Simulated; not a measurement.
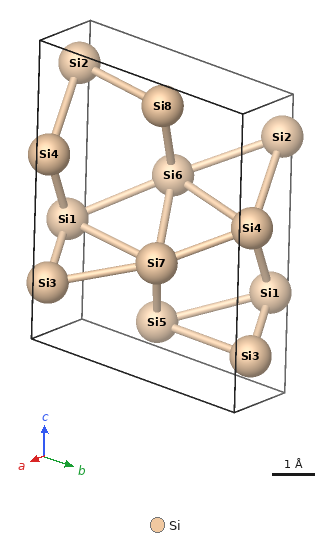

The input geometry (ball-and-stick view of the cell of the calculation, seen slightly off an axis; atoms are numbered from 1 in the order of the input). An atom can appear more than once, as a periodic image.

# Run report: Si, single-point calculation

System: Si (8 atoms in the cell).
Method: DFT LDA, scalar-relativistic, plane waves, PAW, no spin polarisation.

The structure derives from a Materials Project entry. It belongs to a series of runs on one base structure; here: a zone-boundary wave of random shape, sigma 0.1 A. Figures and captions count atoms from 1; the log counts them from 0 in places.

## The input
```yaml
crystal:
  lattice:
    - [2.4320087326, -2.6473542549, 0.0]
    - [-2.4320087326, 0.0, -4.5885893283]
    - [4.8640174651, 5.2947085098, 0.0]
  atoms:
    - { symbol: Si, position: [0.2609209903, -0.0204753746, 0.3478698202] }
    - { symbol: Si, position: [0.2796451533, 0.0204753746, 0.881847108] }
    - { symbol: Si, position: [0.6902013483, -0.0040838382, 0.1670279549] }
    - { symbol: Si, position: [0.7692325081, 0.0040838382, 0.6032551169] }
    - { symbol: Si, position: [0.2248200968, 0.4223094642, 0.1100181877] }
    - { symbol: Si, position: [0.2263295128, 0.4799897548, 0.6155566171] }
    - { symbol: Si, position: [0.7533154234, 0.5400074209, 0.3699944022] }
    - { symbol: Si, position: [0.795534967, 0.5576933601, 0.904430793] }
basis:
  ecutwfc: 420
kpoints:
  mp_grid: { grid: [10, 8, 6] }
hamiltonian:
  xc: lda
scf:
  occupations: { method: gaussian, width: 0.15 }
output:
  forces: true
  stress: true
  eigenvalues: true
```

Run on 2 threads of Oxide Virtual Turin-like (Zen 5), 32 GiB of memory available, shared host.

Command:
```bash
dft run input.yaml --threads 2 --pin off --max-ram 5120MiB --backend cpu --events-out ev --progress --plain --runs-dir out
```

## Output
```
Engine: dft, x86_64-unknown-linux-gnu
Pseudopotentials: kind: paw
Pseudopotential: Si, paw, valence charge 4, recommended cutoff 420 eV (normal), Si.paw
Functional definition: SPW92
  exchange = slater_x
  correlation = pw_c
Crystal: 8 atoms, lattice volume = 118.172 Å³
Basis set: ecut = 420 eV, 2289 PW (Γ)
Bands: 24, of which v1, the nominal top of the filled ones, is band 16 counted from 1 (15 counted from 0)
Symmetry: 1 space group operations
Space group: P1 (ITA 1), of the structure as read, at distance tolerance 4.9e-5 Å
k-points: 244 of 480 (time reversal used)
Non-local potential: Si, projectors of the file, l = 0: 2, l = 1: 2, l = 2: 2
PAW form: soft (Blöchl's): semilocal exchange-correlation on the pseudo side does not see the compensation charge
PAW frozen core: Si, regenerated for the run's functional, and the local potential with it (the file was generated under x = pbe(κ = 0.804, μ = 0.2195149727645171), c = pbe(β = 0.06672455060314922))
PAW one-centre angular grid: Si, 110 points (default); XC on 64 Gauss nodes
Initial density: superposition of atomic densities (neutral atoms: chi_scale 0, normalization atom), corrected by the library's trained network
Initial wavefunctions: pseudopotential atomic-orbital guess
Functional: x = slater, c = lda
SCF iter   1: F=—  HF=-4866.398628 eV  |F-HF|=—  |Δ(HF+E_count)|=         —  Δρ=5.12e-3  dr2=2.87e-2  ethr=1.77e-3  ⟨swp⟩=7.7  Hψ=35611  notcnv=0  defer=1
preconditioner: auto → Kerker (q_TF=auto, 2.194 Å⁻¹)  [metal: Δε(μ)=0.012 eV  Ē_g=8.055 eV  σ=0.150 eV  W_gap=0.04  n_scr=22 (ndim 8)  ℏωp=19.3 eV  f_vac=0.000  D(μ)=2.85/eV (n_scr^D=20)]
SCF iter   2: F=—  HF=-4866.391934 eV  |F-HF|=—  |Δ(HF+E_count)|=   6.69e-3  Δρ=2.95e-3  dr2=9.70e-3  ethr=8.98e-5  ⟨swp⟩=1.0  Hψ=7900  notcnv=0  defer=1
SCF iter   3: F=—  HF=-4866.387800 eV  |F-HF|=—  |Δ(HF+E_count)|=   4.13e-3  Δρ=3.48e-4  dr2=1.84e-4  ethr=3.03e-5  ⟨swp⟩=2.0  Hψ=9308  notcnv=0  defer=1
SCF iter   4: F=—  HF=-4866.387723 eV  |F-HF|=—  |Δ(HF+E_count)|=   7.76e-5  Δρ=8.43e-5  dr2=8.00e-6  ethr=5.76e-7  ⟨swp⟩=2.0  Hψ=9316  notcnv=0  defer=1
SCF iter   5: F=—  HF=-4866.387721 eV  |F-HF|=—  |Δ(HF+E_count)|=   1.64e-6  Δρ=1.25e-5  dr2=1.38e-7  ethr=2.50e-8  ⟨swp⟩=2.0  Hψ=9332  notcnv=0  defer=1
SCF iter   6: F=-4866.387721 eV  HF=-4866.387721 eV  |F-HF|=1.71e-9  |Δ(HF+E_count)|=   7.99e-9  Δρ=1.62e-6  dr2=4.21e-9  ethr=3.13e-10  ⟨swp⟩=8.9  Hψ=26355  notcnv=0
SCF 1 converged in 6 iterations: F = -4866.387721 eV  dr2 = 4.21e-9
  greatest PAW one-centre occupation: 0.673 electrons in one spin orbital (limit 2), on the Si atom at site 2 (counted from 0), in its partial waves of l = 0
SCF converged after 6 iterations
Free energy (F): -4866.387721 eV
Harris-Foulkes:  -4866.387721 eV  (|F-HF|=1.71e-9)
Internal energy: -4866.355559 eV  (E = F + TS)
E sigma→0 (E₀):  -4866.371640 eV
Entropy (-TS):   -0.032162 eV (-4.020 meV/atom)
Fermi energy:    9.904193 eV
--- Per-component energies (eV) ---
  E_band       = 138.289923
  E_kinetic    = 336.641898
  E_local      = -36.734721  (includes V_loc(G=0)·N_el)
  E_nonlocal   = 215.327317
  E_hartree    = 16.090676
  E_xc         = -447.320024
  E_vxc        = -388.305303  (∫ρ·V_xc dr)
  E_paw        = -3886.784333  (= ΣΔE_a)
  E_vpaw       = -20.820340  (= ΣTr[D̂ρ^β])
  E_aug_tail   = 0.000050  (compensation charges beyond the density's cutoff)
  E_ewald      = -1064.251067
  E_core_change = 0.674646  (= ΣΔE_core)
  E_smearing   = -0.032162  (= −TS)
  E_closure    = -0.000000  (closes the sum)
  Σ components = -4866.387721   (vs F -4866.387721, Δ=0.00e0)
--- Forces (eV/Å), atoms counted from 1 ---
  atom   1  Si     0.18275364     3.39759388    -0.24957840
  atom   2  Si    -0.36019169    -1.16937400     1.06926207
  atom   3  Si    -0.51359999    -3.96200615     0.03189128
  atom   4  Si     0.69137739     1.09959111    -0.27532319
  atom   5  Si    -0.84216752     0.66043205    -0.77307270
  atom   6  Si     0.35202932    -0.11946649     0.06382433
  atom   7  Si     1.11938803     0.20934927     0.09316369
  atom   8  Si    -0.62958437    -0.11611265     0.03983812
  max |Σ_I F_I| component: 7.03e-6 eV/Å
--- Stress (GPa, compression-positive) ---
        0.152530      -0.928061      -0.026085
       -0.928061       8.875839      -0.440111
       -0.026085      -0.440111       2.304415
  P = ⅓ Tr σ = 3.7776 GPa (37.776 kbar)
--- Band table (eV; the first three rows and the last of 244) ---
  k-point 0: bands = ["-4.2757", "-1.0557", "-0.7965", "1.5792", "2.3774", "2.6393", "3.2640", "6.6487", "7.4079", "7.6385", "7.7570", "7.9038", "8.0675", "8.5648", "8.6027", "8.9969", "9.7058", "10.1379", "10.4094", "10.8343", "11.6192", "12.9442", "13.1307", "14.4253"]
  k-point 1: bands = ["-4.2026", "-1.8562", "0.1626", "1.5068", "2.1221", "3.0313", "3.5363", "6.0902", "6.6178", "6.9062", "7.3845", "7.6431", "8.3373", "8.8254", "9.1540", "9.4562", "9.6619", "10.3994", "11.0642", "11.3574", "12.0059", "12.4339", "13.3757", "13.8753"]
  k-point 2: bands = ["-4.0082", "-2.5614", "1.1357", "1.5866", "1.9580", "3.6740", "4.1381", "4.6352", "5.5773", "6.1592", "6.9140", "7.7249", "8.1181", "8.9125", "9.3987", "9.9008", "10.3559", "11.1488", "11.2229", "12.0540", "12.7547", "12.8816", "13.4575", "13.6112"]
  k-point 243: bands = ["-0.8278", "-0.7581", "0.0185", "0.4392", "1.5785", "1.7068", "4.3847", "4.5976", "4.9208", "5.3611", "5.5633", "5.9691", "6.7003", "6.9264", "7.4717", "7.7201", "10.3463", "10.7805", "11.0574", "11.9469", "13.5731", "14.2706", "14.8404", "14.9387"]
```

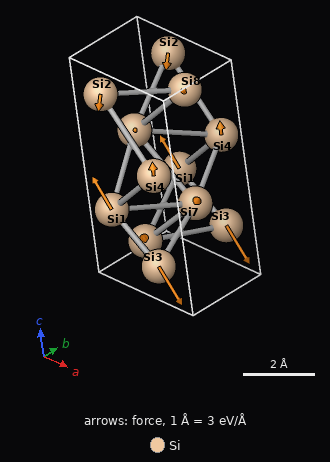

Forces on the atoms as orange arrows (ball-and-stick view of the cell of the calculation, seen slightly off an axis; atoms are numbered from 1 in the order of the input). The largest act on Si3 (4.00 eV/Å); Si1 (3.41 eV/Å); Si2 (1.62 eV/Å); Si4 (1.33 eV/Å), among others. The geometry is not a stationary point of this energy.

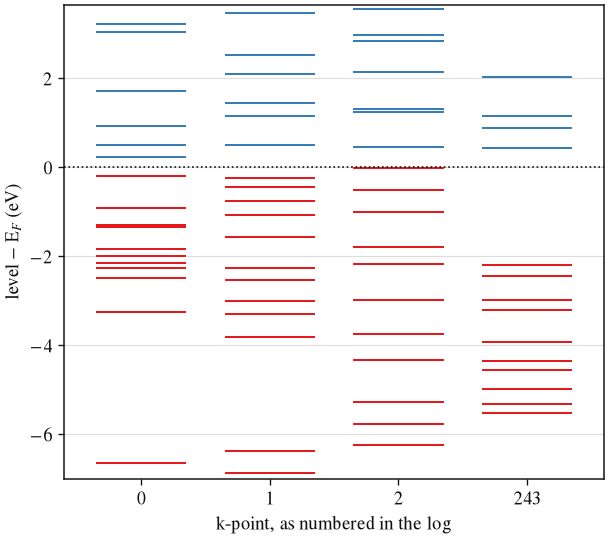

Kohn–Sham levels near the Fermi level (dotted) at the few k-points that the log prints; levels within 0.02 eV of each other stand side by side. The system is metallic on the full mesh.

## Results in brief

- outcome: converged
- space group (tolerance 0.01 Å): P1 (1)
- electrons treated: 32
- free energy: −4866.3877 eV
- Fermi energy: 9.904 eV
- gap on the k-point mesh: none (metallic)
- pressure: 3.78 GPa
- largest force (length of the vector): 3.995 eV/Å
- wall time: 22 s (CPU time 42 s)
- peak memory: 0.8 GiB
